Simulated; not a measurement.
## CH₆O₃Si: geometry relaxation

CH₆O₃Si, computed with RKS PBE0-D4/def2-SVP.

The input holds or restrains some coordinates. Figures and captions count atoms from 1; the log counts them from 0 in places.

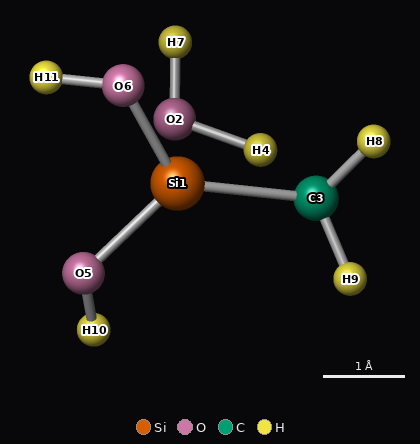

Fig. 1: The starting structure (ball-and-stick view, seen at a tilt; atoms are numbered from 1 in the order of the input).

The input
```yaml
crystal:
  periodic: [false, false, false]
  atoms:
    - {symbol: Si, position_ang: [-0.657700, -0.006100, 0.122600]}
    - {symbol: O, position_ang: [1.238600, 0.622100, -0.902800]}
    - {symbol: C, position_ang: [0.615700, -0.918400, 1.026100]}
    - {symbol: H, position_ang: [1.461600, -0.153300, -0.066500]}
    - {symbol: O, position_ang: [-1.441500, -0.538100, -1.194200]}
    - {symbol: O, position_ang: [-1.317000, 1.419700, 0.480700]}
    - {symbol: H, position_ang: [1.591100, 1.477700, -0.660000]}
    - {symbol: H, position_ang: [0.858800, -0.555500, 2.018900]}
    - {symbol: H, position_ang: [0.502100, -1.997900, 1.066200]}
    - {symbol: H, position_ang: [-1.068700, -1.258800, -1.691900]}
    - {symbol: H, position_ang: [-1.783000, 1.908500, -0.199100]}
basis:
  gaussian: {orbitals: def2-SVP}
hamiltonian: {xc: pbe0, dispersion: d4}
relax: {f_tol: 0.04, max_steps: 150, escape_saddle: false, constraints: [{distance: [1, 3]}, {distance: [0, 1]}, {distance: [2, 3]}]}
```

Launched with:
```bash
dft run in.yaml --threads 8 --pin off --events-out ev --progress --plain --max-ram 19148MiB
```

Output
```
Functional definition: PBE0
  name "PBE0"
  cite "Adamo & Barone, J. Chem. Phys. 110, 6158 (1999) doi:10.1063/1.478522"
  cite "Perdew, Burke & Ernzerhof, Phys. Rev. Lett. 77, 3865 (1996) doi:10.1103/PhysRevLett.77.3865"
  parent pbe
  parameter a = 0.25
  parameter kappa = 0.804
  parameter beta = 0.06672455060314922
  exchange = (1 - a)*pbe_x(kappa = kappa, mu = beta*pi^2/3) + a*exact_x
  correlation = pbe_c(beta = beta)
1086 factors; integrals over basis functions are off by at most 4.3e-4 eV
mean field evaluation 1: about -15122.2318 eV, gradient 8.1e1 eV
mean field evaluation 2: about -15112.6279 eV, gradient 1.1e2 eV
mean field evaluation 4: about -15134.8536 eV, gradient 4.7e0 eV
mean field evaluation 8: about -15134.9032 eV, gradient 6.3e-2 eV
mean field evaluation 16: about -15134.9032 eV, gradient 1.4e-5 eV
mean field -15134.90322566 eV, -556.1974347372 hartree, gradient 1.4e-5 eV, S^2 0.000000; 0 other end points of the search recorded, 0 dependent functions left out
the calculation of the forces begins
reference -15134.90325106 eV, -556.1974356707 hartree; 25, 25 occupied and 79, 79 virtual orbitals, 1086 factors
relax step   1: F+E_penalty+E_count = -15135.09298222 eV  Δ(F+E_penalty+E_count) = +0.000e0 eV  max|allowed force component| = 1.421e0 eV/Å  Δτ_max = 0.0000 Å  (26 SCF iters, accepted)
  distance O 1 - H 3 held at 1.162055 Å   reaction = +5.1791e-1 eV/Å
  distance Si 0 - O 1 held at 2.245447 Å   reaction = +1.7222e0 eV/Å
  distance C 2 - H 3 held at 1.579462 Å   reaction = +1.8560e-1 eV/Å
these checks for a lower state are left out or cut short: starts, cluster_reference, orbital_swaps, neighbouring_geometries, increment
1086 factors; integrals over basis functions are off by at most 4.6e-4 eV
mean field -15134.96868634 eV, -556.1998403729 hartree, gradient 2.6e-5 eV, S^2 0.000000; 0 other end points of the search recorded, 0 dependent functions left out
the calculation of the forces begins
reference -15134.96871164 eV, -556.1998413026 hartree; 25, 25 occupied and 79, 79 virtual orbitals, 1086 factors
relax step   2: F+E_penalty+E_count = -15135.15593869 eV  Δ(F+E_penalty+E_count) = -6.296e-2 eV  max|allowed force component| = 7.799e-1 eV/Å  Δτ_max = 0.1169 Å  (28 SCF iters, accepted)
  distance O 1 - H 3 held at 1.162055 Å   reaction = +1.6987e-1 eV/Å
  distance Si 0 - O 1 held at 2.245447 Å   reaction = +1.2213e0 eV/Å
  distance C 2 - H 3 held at 1.579462 Å   reaction = -3.6061e-2 eV/Å
these checks for a lower state are left out or cut short: starts, cluster_reference, orbital_swaps, neighbouring_geometries, increment
1086 factors; integrals over basis functions are off by at most 4.6e-4 eV
mean field -15135.03949155 eV, -556.2024424164 hartree, gradient 5.2e-5 eV, S^2 0.000000; 0 other end points of the search recorded, 0 dependent functions left out
the calculation of the forces begins
reference -15135.03951692 eV, -556.2024433487 hartree; 25, 25 occupied and 79, 79 virtual orbitals, 1086 factors
relax step   3: F+E_penalty+E_count = -15135.22842222 eV  Δ(F+E_penalty+E_count) = -7.248e-2 eV  max|allowed force component| = 2.492e-1 eV/Å  Δτ_max = 0.0581 Å  (25 SCF iters, accepted)
  distance O 1 - H 3 held at 1.162055 Å   reaction = +2.0239e-1 eV/Å
  distance Si 0 - O 1 held at 2.245447 Å   reaction = +1.3031e0 eV/Å
  distance C 2 - H 3 held at 1.579462 Å   reaction = -1.9225e-1 eV/Å
these checks for a lower state are left out or cut short: starts, cluster_reference, orbital_swaps, neighbouring_geometries, increment
1086 factors; integrals over basis functions are off by at most 4.6e-4 eV
mean field evaluation 32: about -15135.0478 eV, gradient 1.4e-5 eV
mean field -15135.04782485 eV, -556.2027486593 hartree, gradient 5.0e-5 eV, S^2 0.000000; 0 other end points of the search recorded, 0 dependent functions left out
the calculation of the forces begins
reference -15135.04785023 eV, -556.2027495920 hartree; 25, 25 occupied and 79, 79 virtual orbitals, 1086 factors
relax step   4: F+E_penalty+E_count = -15135.23700322 eV  Δ(F+E_penalty+E_count) = -8.581e-3 eV  max|allowed force component| = 1.945e-1 eV/Å  Δτ_max = 0.0205 Å  (27 SCF iters, accepted)
  distance O 1 - H 3 held at 1.162055 Å   reaction = +2.4628e-1 eV/Å
  distance Si 0 - O 1 held at 2.245447 Å   reaction = +1.2549e0 eV/Å
  distance C 2 - H 3 held at 1.579462 Å   reaction = -1.8812e-1 eV/Å
these checks for a lower state are left out or cut short: starts, cluster_reference, orbital_swaps, neighbouring_geometries, increment
1086 factors; integrals over basis functions are off by at most 4.7e-4 eV
mean field -15135.04056433 eV, -556.2024818402 hartree, gradient 2.0e-5 eV, S^2 0.000000; 0 other end points of the search recorded, 0 dependent functions left out
the calculation of the forces begins
reference -15135.04058952 eV, -556.2024827657 hartree; 25, 25 occupied and 79, 79 virtual orbitals, 1086 factors
relax step   5: F+E_penalty+E_count = -15135.23013992 eV  Δ(F+E_penalty+E_count) = +6.863e-3 eV  max|allowed force component| = 1.543e-1 eV/Å  Δτ_max = 0.1411 Å  (27 SCF iters, rejected (line search))
  distance O 1 - H 3 held at 1.162055 Å   reaction = +2.6709e-1 eV/Å
  distance Si 0 - O 1 held at 2.245447 Å   reaction = +1.2205e0 eV/Å
  distance C 2 - H 3 held at 1.579462 Å   reaction = -1.8292e-1 eV/Å
these checks for a lower state are left out or cut short: starts, cluster_reference, orbital_swaps, neighbouring_geometries, increment
1086 factors; integrals over basis functions are off by at most 4.7e-4 eV
mean field -15135.05504060 eV, -556.2030138333 hartree, gradient 6.4e-5 eV, S^2 0.000000; 0 other end points of the search recorded, 0 dependent functions left out
the calculation of the forces begins
reference -15135.05506592 eV, -556.2030147638 hartree; 25, 25 occupied and 79, 79 virtual orbitals, 1086 factors
relax step   6: F+E_penalty+E_count = -15135.24443768 eV  Δ(F+E_penalty+E_count) = -7.434e-3 eV  max|allowed force component| = 6.632e-2 eV/Å  Δτ_max = 0.0687 Å  (25 SCF iters, accepted)
  distance O 1 - H 3 held at 1.162055 Å   reaction = +2.6423e-1 eV/Å
  distance Si 0 - O 1 held at 2.245447 Å   reaction = +1.2126e0 eV/Å
  distance C 2 - H 3 held at 1.579462 Å   reaction = -1.5781e-1 eV/Å
these checks for a lower state are left out or cut short: starts, cluster_reference, orbital_swaps, neighbouring_geometries, increment
1086 factors; integrals over basis functions are off by at most 4.7e-4 eV
mean field -15135.05570960 eV, -556.2030384186 hartree, gradient 4.8e-5 eV, S^2 0.000000; 0 other end points of the search recorded, 0 dependent functions left out
the calculation of the forces begins
reference -15135.05573494 eV, -556.2030393499 hartree; 25, 25 occupied and 79, 79 virtual orbitals, 1086 factors
relax step   7: F+E_penalty+E_count = -15135.24503159 eV  Δ(F+E_penalty+E_count) = -5.939e-4 eV  max|allowed force component| = 2.362e-2 eV/Å  Δτ_max = 0.0194 Å  (26 SCF iters, accepted)
  distance O 1 - H 3 held at 1.162055 Å   reaction = +2.7603e-1 eV/Å
  distance Si 0 - O 1 held at 2.245447 Å   reaction = +1.2054e0 eV/Å
  distance C 2 - H 3 held at 1.579462 Å   reaction = -1.3401e-1 eV/Å
1086 factors; integrals over basis functions are off by at most 4.7e-4 eV
mean field evaluation 64: about -15135.0557 eV, gradient 7.5e-4 eV
```

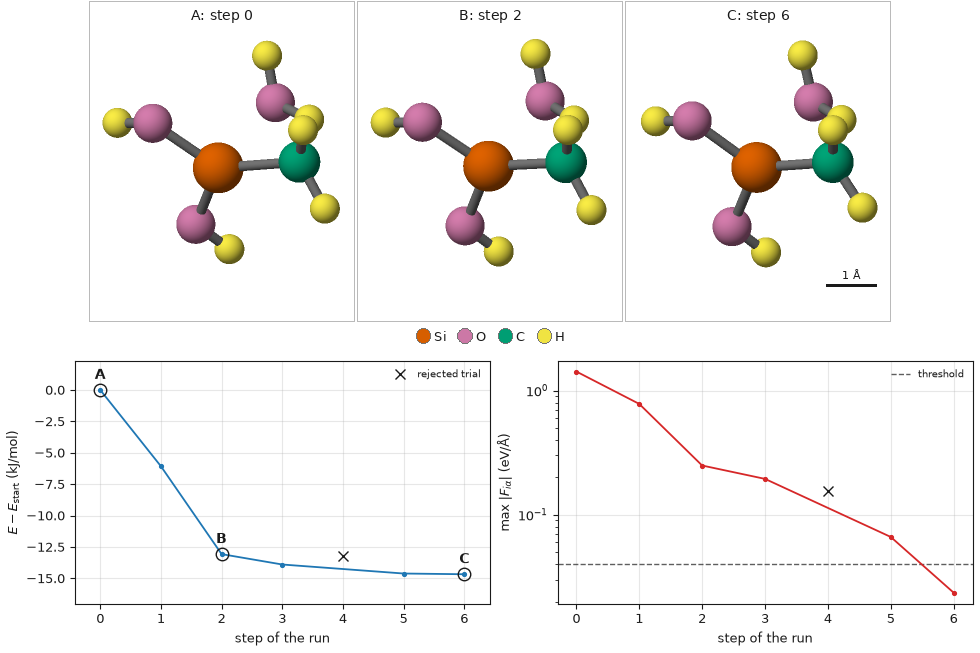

Fig. 2: Frames of the restrained relaxation (ball-and-stick view, seen at a tilt) above the curves, on which the letters mark them (the first geometry is step 0 here and step 1 in the log).

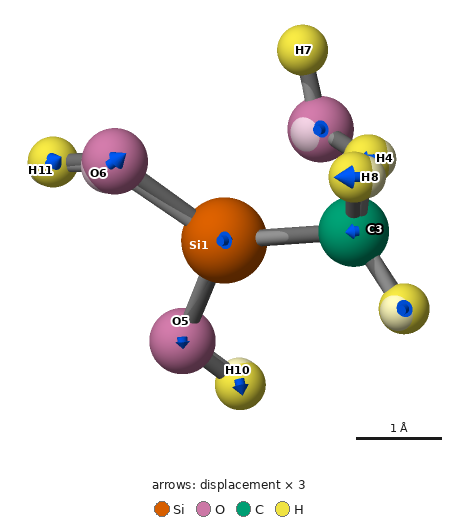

Fig. 3: Start (faint) and end (solid) with the displacements as blue arrows, magnified 3 times (ball-and-stick view, seen at a tilt). The two geometries are laid on each other by the best rigid fit. After 6 geometry steps the energy has fallen by 14.7 kJ/mol. Largest force component: 1.4 eV/Å at the start, 0.024 eV/Å at the end. The line search rejected the trial step at point 4 (counted from 0) and went back. The atom that moves furthest after the best rigid fit is H8 (0.13 Å). Largest moves by element: H 0.13 Å, O 0.09 Å, Si 0.07 Å, C 0.05 Å. Among the contacts that change: Si1–C3 1.808 → 1.751 Å, Si1–O6 1.611 → 1.637 Å, Si1–O5 1.622 → 1.641 Å, C3–H8 1.085 → 1.098 Å. Among the angles that change: C3–Si1–O6 128.6° → 123.0°, H8–C3–H9 108.8° → 112.9°, H4–O2–H7 110.1° → 106.8°. (Atoms are counted from 1 in the order of the input.)

```
mean field -15135.05570960 eV, -556.2030384186 hartree, gradient 4.8e-5 eV, S^2 0.000000; 1 other end points of the search recorded, 0 dependent functions left out
the calculation of the forces begins
reference -15135.05573494 eV, -556.2030393499 hartree; 25, 25 occupied and 79, 79 virtual orbitals, 1086 factors
Total energy: -15135.24505693 eV, -556.2099968046 hartree
Atom 0 at    -0.603570    -0.018418     0.073132 Å, force     1.024557     0.362536    -0.549640 eV/Å
Atom 1 at     1.288832     0.619035    -0.953758 Å, force    -0.973919    -0.512232     0.769786 eV/Å
Atom 2 at     0.566825    -0.895674     1.035348 Å, force    -0.063079    -0.080834     0.095677 eV/Å
Atom 3 at     1.395147    -0.119491    -0.062889 Å, force     0.042758     0.251109    -0.291901 eV/Å
Atom 4 at    -1.462847    -0.579518    -1.207086 Å, force     0.007684     0.005818     0.008528 eV/Å
Atom 5 at    -1.241832     1.416094     0.534577 Å, force     0.000435     0.004166    -0.006376 eV/Å
Atom 6 at     1.583989     1.483997    -0.636491 Å, force    -0.023623    -0.023213    -0.016493 eV/Å
Atom 7 at     0.752315    -0.493034     2.039918 Å, force    -0.003576    -0.003895    -0.006993 eV/Å
Atom 8 at     0.550596    -1.992107     1.010550 Å, force    -0.003548     0.003843    -0.000777 eV/Å
Atom 9 at    -1.093001    -1.320416    -1.697210 Å, force    -0.000756     0.000730    -0.006958 eV/Å
Atom 10 at    -1.736454     1.899430    -0.136091 Å, force    -0.006934    -0.008029     0.005148 eV/Å
Dipole moment:    -0.221785     0.134958    -0.213798 e Å
```

Trajectory as extended XYZ (Å, eV, eV/Å), 7 frames, from step=1 to step=7
```
11
Properties=species:S:1:pos:R:3:forces:R:3 step=1 energy=-15135.09298
Si   -0.6577   -0.0061    0.1226    2.8755  -0.3995  -0.2927
O     1.2386    0.6221   -0.9028   -0.8098  -0.9615   0.4910
C     0.6157   -0.9184    1.0261   -0.8240   0.4284  -0.4897
H     1.4616   -0.1533   -0.0665   -0.6536   0.4390  -0.3515
O    -1.4415   -0.5381   -1.1942   -0.6437  -0.0581  -0.1847
O    -1.3170    1.4197    0.4807   -0.1866   0.6483   0.7945
H     1.5911    1.4777   -0.6600    0.1787   0.4512   0.1581
H     0.8588   -0.5555    2.0189    0.0485   0.3670   0.4737
H     0.5021   -1.9979    1.0662   -0.1167  -0.5043  -0.1240
H    -1.0687   -1.2588   -1.6919    0.2262  -0.4142  -0.2731
H    -1.7830    1.9085   -0.1991   -0.0945   0.0039  -0.2014
11
Properties=species:S:1:pos:R:3:forces:R:3 step=2 energy=-15135.15594
Si   -0.5688    0.0171    0.0711    1.0633  -0.3622  -0.1008
O     1.3181    0.6596   -0.9628   -1.3659  -0.6124   0.8022
C     0.6044   -0.9238    1.0326   -0.6953   0.5769  -0.3455
H     1.3576   -0.1043   -0.0880    0.7913  -0.0091  -0.0821
O    -1.4394   -0.5801   -1.1782   -0.0371   0.0035  -0.2145
O    -1.2931    1.4020    0.5147    0.0538   0.4309   0.2505
H     1.6716    1.5141   -0.6783   -0.0755  -0.0860   0.1018
H     0.7944   -0.5451    2.0477    0.0803   0.1397  -0.1123
H     0.4476   -2.0133    1.0578    0.0920   0.0814  -0.2182
H    -1.0824   -1.3154   -1.6813    0.0610  -0.0824  -0.0393
H    -1.8100    1.8892   -0.1353    0.0320  -0.0802  -0.0418
11
Properties=species:S:1:pos:R:3:forces:R:3 step=3 energy=-15135.22842
Si   -0.5931    0.0016    0.0900    1.0964   0.1204  -0.6891
O     1.2954    0.6385   -0.9444   -1.0934  -0.5615   0.7495
C     0.5879   -0.9107    1.0257   -0.2537   0.0399   0.1215
H     1.4026   -0.1309   -0.0801    0.1369   0.2612  -0.2151
O    -1.4389   -0.5789   -1.1884   -0.0798  -0.0128  -0.0556
O    -1.2842    1.4147    0.5161    0.0566   0.2048   0.2485
H     1.6186    1.5037   -0.6570   -0.0077  -0.0757   0.0622
H     0.8067   -0.5215    2.0316    0.0215   0.0347  -0.0906
H     0.4668   -2.0049    1.0374    0.0565   0.0944  -0.0779
H    -1.0745   -1.3147   -1.6877    0.0528  -0.0286   0.0045
H    -1.7873    1.9029   -0.1433    0.0139  -0.0767  -0.0580
11
Properties=species:S:1:pos:R:3:forces:R:3 step=4 energy=-15135.23700
Si   -0.5990   -0.0033    0.0870    1.0038   0.2927  -0.7679
O     1.2942    0.6333   -0.9389   -1.0112  -0.5433   0.7268
C     0.5763   -0.9044    1.0241   -0.0773  -0.1014   0.2168
H     1.4105   -0.1328   -0.0729   -0.0075   0.2943  -0.2726
O    -1.4466   -0.5847   -1.1923   -0.0367   0.0085  -0.0074
O    -1.2754    1.4192    0.5192    0.0624   0.0825   0.1710
H     1.6128    1.4972   -0.6432   -0.0079  -0.0469   0.0377
H     0.8062   -0.5073    2.0237   -0.0089  -0.0047  -0.0598
H     0.4813   -2.0002    1.0237    0.0386   0.0758  -0.0196
H    -1.0795   -1.3216   -1.6896    0.0355   0.0045   0.0267
H    -1.7808    1.9044   -0.1408    0.0092  -0.0620  -0.0516
11
Properties=species:S:1:pos:R:3:forces:R:3 step=5 energy=-15135.23014 accepted=F
Si   -0.6027   -0.0242    0.0664    1.0974   0.2197  -0.4985
O     1.2825    0.6396   -0.9570   -0.9952  -0.6886   0.6817
C     0.5744   -0.8976    1.0228   -0.0803  -0.0219   0.2461
H     1.3906   -0.1150   -0.0799    0.0824   0.3487  -0.2007
O    -1.4875   -0.5906   -1.1889   -0.0348   0.0773  -0.1262
O    -1.2166    1.4168    0.5276   -0.0817   0.1176   0.0091
H     1.5622    1.4899   -0.5946   -0.0023   0.0713   0.0009
H     0.6779   -0.4978    2.0437    0.1303  -0.0360  -0.0826
H     0.6186   -1.9927    0.9921   -0.0941   0.0071  -0.0215
H    -1.1214   -1.3370   -1.6703   -0.0054  -0.0902  -0.0706
H    -1.6780    1.9084   -0.1619   -0.0163  -0.0050   0.0621
11
Properties=species:S:1:pos:R:3:forces:R:3 step=6 energy=-15135.24444
Si   -0.6018   -0.0174    0.0739    0.9954   0.3076  -0.6152
O     1.2904    0.6191   -0.9540   -0.9906  -0.4654   0.8107
C     0.5666   -0.9002    1.0313   -0.0386  -0.0776   0.1741
H     1.3963   -0.1158   -0.0600    0.0377   0.2102  -0.3230
O    -1.4617   -0.5819   -1.2045   -0.0074   0.0214   0.0033
O    -1.2392    1.4182    0.5324    0.0129   0.0131   0.0011
H     1.5662    1.4881   -0.6300    0.0005  -0.0267  -0.0341
H     0.7536   -0.4928    2.0345   -0.0004  -0.0332  -0.0160
H     0.5485   -1.9982    1.0094   -0.0037   0.0663  -0.0025
H    -1.0927   -1.3248   -1.6921    0.0023  -0.0008  -0.0052
H    -1.7262    1.9056   -0.1410   -0.0082  -0.0148   0.0069
11
Properties=species:S:1:pos:R:3:forces:R:3 step=7 energy=-15135.24503
Si   -0.6036   -0.0184    0.0731    1.0246   0.3625  -0.5496
O     1.2888    0.6190   -0.9538   -0.9739  -0.5122   0.7698
C     0.5668   -0.8957    1.0353   -0.0631  -0.0808   0.0957
H     1.3951   -0.1195   -0.0629    0.0428   0.2511  -0.2919
O    -1.4628   -0.5795   -1.2071    0.0077   0.0058   0.0085
O    -1.2418    1.4161    0.5346    0.0004   0.0042  -0.0064
H     1.5840    1.4840   -0.6365   -0.0236  -0.0232  -0.0165
H     0.7523   -0.4930    2.0399   -0.0036  -0.0039  -0.0070
H     0.5506   -1.9921    1.0106   -0.0035   0.0038  -0.0008
H    -1.0930   -1.3204   -1.6972   -0.0008   0.0007  -0.0070
H    -1.7365    1.8994   -0.1361   -0.0069  -0.0080   0.0051
```

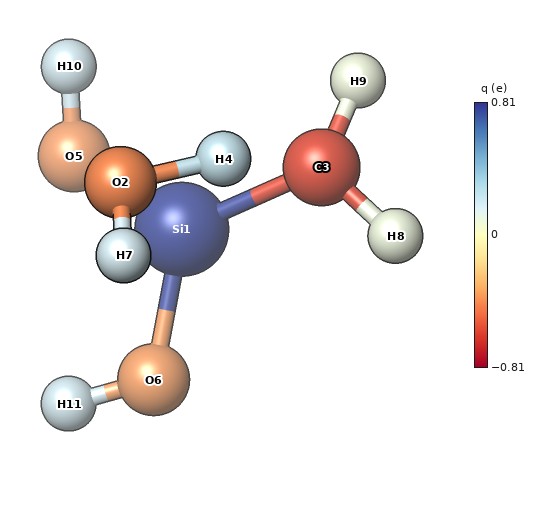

Fig. 4: Mulliken charges, as the colour of each atom (ball-and-stick view, seen at a tilt; atoms are numbered from 1 in the order of the input; Mulliken charges depend strongly on the basis). By element: Si +0.77, O −0.42 to −0.38, C −0.59 and H +0.08 to +0.24 e.

Key numbers

- outcome: converged under the restraints of the input
- total energy: −15135.2451 eV
- mean-field energy: −15135.0557 eV
- dispersion energy: −0.1893 eV
- SCF solution under orbital rotations: stable
- largest force (length of the vector) at the end, held atoms and coordinates included: 1.343 eV/Å
- dipole moment: 1.62 D
- hardware: 8 threads of Intel Xeon @ 2.90GHz, 31 GiB of memory available, shared host
- wall time: 8 s (CPU time 43 s)
- peak memory: 0.24 GiB
